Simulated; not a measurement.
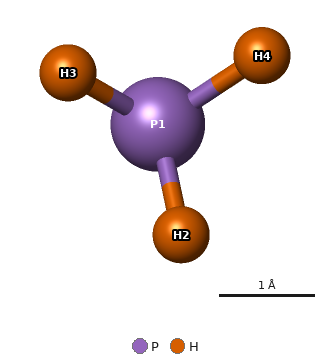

The input geometry (ball-and-stick view, seen at a tilt; atoms are numbered from 1 in the order of the input).

# Run report: PH₃, geometry relaxation

System: PH₃.
Method: RKS PBE0-D4/def2-TZVP.

Figures and captions count atoms from 1; the log counts them from 0 in places.

## Input
```yaml
crystal:
  periodic: [false, false, false]
  atoms:
    - {symbol: P, position_ang: [0.198478, -0.011197, 2.195464]}
    - {symbol: H, position_ang: [-0.888880, 0.758625, 2.675714]}
    - {symbol: H, position_ang: [1.190061, 0.797169, 2.802384]}
    - {symbol: H, position_ang: [0.150297, -0.951836, 3.252840]}
basis:
  gaussian: {orbitals: def2-TZVP}
hamiltonian: {xc: pbe0, dispersion: d4}
relax: {f_tol: 0.005, max_steps: 200}
```

Run on 4 threads of Intel Xeon @ 2.50GHz, 31 GiB of memory available, shared host.

Launched with:
```bash
dft run in.yaml --threads 4 --pin off --events-out ev --progress --plain --max-ram 9574MiB
```

## The program's output
```
Functional definition: PBE0
  name "PBE0"
  cite "Adamo & Barone, J. Chem. Phys. 110, 6158 (1999) doi:10.1063/1.478522"
  cite "Perdew, Burke & Ernzerhof, Phys. Rev. Lett. 77, 3865 (1996) doi:10.1103/PhysRevLett.77.3865"
  parent pbe
  parameter a = 0.25
  parameter kappa = 0.804
  parameter beta = 0.06672455060314922
  exchange = (1 - a)*pbe_x(kappa = kappa, mu = beta*pi^2/3) + a*exact_x
  correlation = pbe_c(beta = beta)
414 factors; their error is unknown
mean field evaluation 1: about -9333.5453 eV, gradient 1.1e1 eV
mean field evaluation 2: about -9333.7746 eV, gradient 8.0e0 eV
mean field evaluation 4: about -9333.9288 eV, gradient 2.1e-1 eV
mean field evaluation 8: about -9333.9371 eV, gradient 9.4e-4 eV
mean field -9333.93706543 eV, -343.0158603847 hartree, gradient 5.2e-5 eV, S^2 0.000000; 0 other end points of the search recorded, 0 dependent functions left out
the calculation of the forces begins
reference -9333.93708777 eV, -343.0158612059 hartree; 9, 9 occupied and 46, 46 virtual orbitals, 414 factors
relax step   1: F+E_penalty+E_count = -9333.96089486 eV  Δ(F+E_penalty+E_count) = +0.000e0 eV  max|allowed force component| = 3.235e-1 eV/Å  Δτ_max = 0.0000 Å  (19 SCF iters, accepted)
these checks for a lower state are left out or cut short: starts, cluster_reference, orbital_swaps, neighbouring_geometries, increment
414 factors; their error is unknown
mean field evaluation 16: about -9333.9416 eV, gradient 1.6e-5 eV
mean field -9333.94156585 eV, -343.0160257721 hartree, gradient 1.9e-5 eV, S^2 0.000000; 0 other end points of the search recorded, 0 dependent functions left out
the calculation of the forces begins
reference -9333.94158823 eV, -343.0160265947 hartree; 9, 9 occupied and 46, 46 virtual orbitals, 414 factors
relax step   2: F+E_penalty+E_count = -9333.96543019 eV  Δ(F+E_penalty+E_count) = -4.535e-3 eV  max|allowed force component| = 3.978e-2 eV/Å  Δτ_max = 0.0226 Å  (23 SCF iters, accepted)
these checks for a lower state are left out or cut short: starts, cluster_reference, orbital_swaps, neighbouring_geometries, increment
414 factors; their error is unknown
mean field -9333.94179695 eV, -343.0160342647 hartree, gradient 1.6e-5 eV, S^2 0.000000; 0 other end points of the search recorded, 0 dependent functions left out
the calculation of the forces begins
reference -9333.94181934 eV, -343.0160350876 hartree; 9, 9 occupied and 46, 46 virtual orbitals, 414 factors
relax step   3: F+E_penalty+E_count = -9333.96565930 eV  Δ(F+E_penalty+E_count) = -2.291e-4 eV  max|allowed force component| = 1.592e-3 eV/Å  Δτ_max = 0.0042 Å  (19 SCF iters, accepted)
414 factors; their error is unknown
mean field evaluation 32: about -9333.9337 eV, gradient 3.7e-2 eV
```

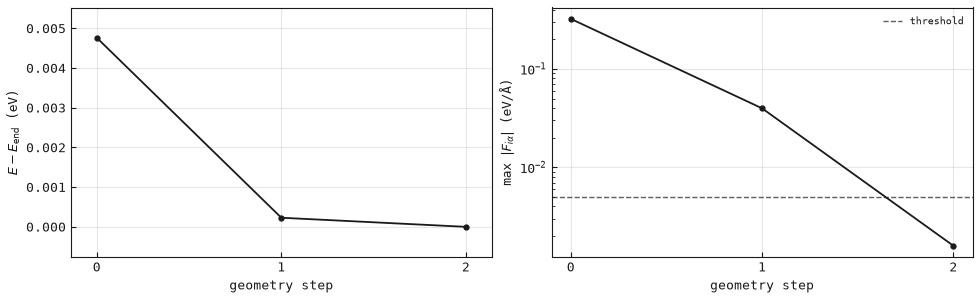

Progress of the relaxation, step by step (the first geometry is step 0 here and step 1 in the log).

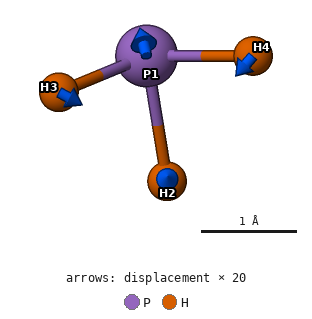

The starting structure with the displacements as blue arrows, magnified 20 times (ball-and-stick view, seen at a tilt). The two geometries are laid on each other by the best rigid fit. The energy falls by 0.005 eV in 2 geometry steps. The largest force component goes from 0.32 to 0.0016 eV/Å. The largest move after the best rigid fit is that of P1, 0.020 Å. Largest moves by element: P 0.020 Å, H 0.015 Å. (Atoms are counted from 1 in the order of the input.)

```
mean field -9333.94179695 eV, -343.0160342647 hartree, gradient 1.6e-5 eV, S^2 0.000000; 1 other end points of the search recorded, 0 dependent functions left out
the calculation of the forces begins
reference -9333.94181934 eV, -343.0160350876 hartree; 9, 9 occupied and 46, 46 virtual orbitals, 414 factors
Total energy: -9333.96568169 eV, -343.0169120131 hartree
Atom 0 at     0.199472    -0.016849     2.176090 Å, force     0.000026    -0.000446    -0.001592 eV/Å
Atom 1 at    -0.878405     0.754755     2.684458 Å, force    -0.000623     0.000488     0.000352 eV/Å
Atom 2 at     1.178594     0.792408     2.810171 Å, force     0.000519     0.000382     0.000522 eV/Å
Atom 3 at     0.150294    -0.937553     3.255683 Å, force     0.000078    -0.000424     0.000718 eV/Å
Dipole moment:    -0.009245     0.041274     0.138929 e Å
```

## Trajectory as extended XYZ (Å, eV, eV/Å), 3 frames, from step=1 to step=3
```
4
Properties=species:S:1:pos:R:3:forces:R:3 step=1 energy=-9333.96090
P     0.1985   -0.0112    2.1955    0.0155  -0.0940  -0.3235
H    -0.8889    0.7586    2.6757    0.0023   0.0269   0.1069
H     1.1901    0.7972    2.8024   -0.0134   0.0264   0.1106
H     0.1503   -0.9518    3.2528   -0.0044   0.0407   0.1060
4
Properties=species:S:1:pos:R:3:forces:R:3 step=2 energy=-9333.96543
P     0.1995   -0.0175    2.1738    0.0010  -0.0051  -0.0174
H    -0.8751    0.7532    2.6859   -0.0365   0.0208  -0.0024
H     1.1751    0.7905    2.8114    0.0370   0.0241   0.0017
H     0.1504   -0.9335    3.2553   -0.0014  -0.0398   0.0181
4
Properties=species:S:1:pos:R:3:forces:R:3 step=3 energy=-9333.96566
P     0.1995   -0.0168    2.1761    0.0000  -0.0004  -0.0016
H    -0.8784    0.7548    2.6845   -0.0006   0.0005   0.0004
H     1.1786    0.7924    2.8102    0.0005   0.0004   0.0005
H     0.1503   -0.9376    3.2557    0.0001  -0.0004   0.0007
```

## Results in brief

| quantity | value |
| --- | --- |
| outcome | converged |
| total energy | −9333.9657 eV |
| mean-field energy | −9333.9418 eV |
| dispersion energy | −0.0239 eV |
| SCF solution under orbital rotations | stable |
| largest force (length of the vector) at the end | 0.002 eV/Å |
| dipole moment | 0.70 D |
| wall time | 0.95 s (CPU time 2.8 s) |
| peak memory | 0.48 GiB |
